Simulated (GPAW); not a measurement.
# BiBrO: electron bands

BiBrO (space group P4/nmm, No. 129), with a = 3.916 Å and c = 8.077 Å. The bands below were computed with LDA in GPAW (a plane-wave cutoff of 600 eV). Dots are the computed points. Zero is the top of the valence band.

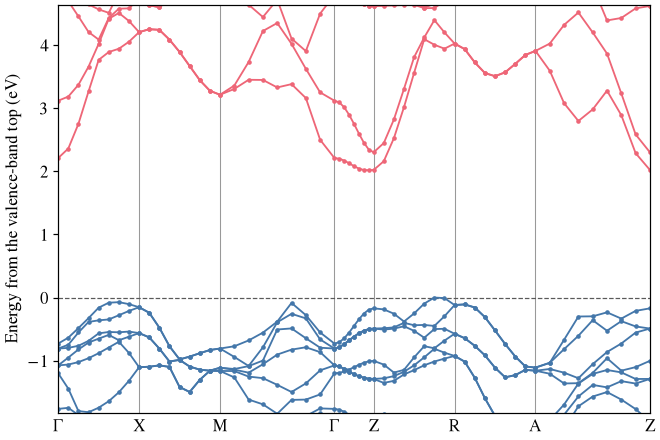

On the lines shown, the highest filled state is between R and Z (about 25 % of the way from R), the lowest empty one between Z and Γ (about 13 % of the way from Z). The gap between them is 2.02 eV and indirect; the smallest vertical gap is 2.19 eV, at Z. Gaps from LDA tend to fall short of measured ones, often by a third or more. The run leaves out spin–orbit coupling, which for Bi splits and shifts bands noticeably.

```
point  highest filled (eV)  lowest empty (eV)  difference (eV)
    Γ                −0.73               2.21             2.94
    X                −0.15               4.20             4.36
    M                −0.81               3.21             4.02
    Z                −0.17               2.02             2.19
    R                −0.12               4.02             4.14
    A                −1.11               3.91             5.02
```

Wall times in the study that this comes from, which may hold more runs than are used here (GPAW, LDA, BiBrO, 6 atoms, cutoff 600 eV), all on 8 MPI ranks of Arm Neoverse V2, shared host:

| run | k-mesh | wall time |
| --- | --- | --- |
| SCF | 6×6×4 | 15 s |
| bands | – | 21 s |

Each time is that of one step. Some steps read the files of earlier runs, which need not all be listed here.
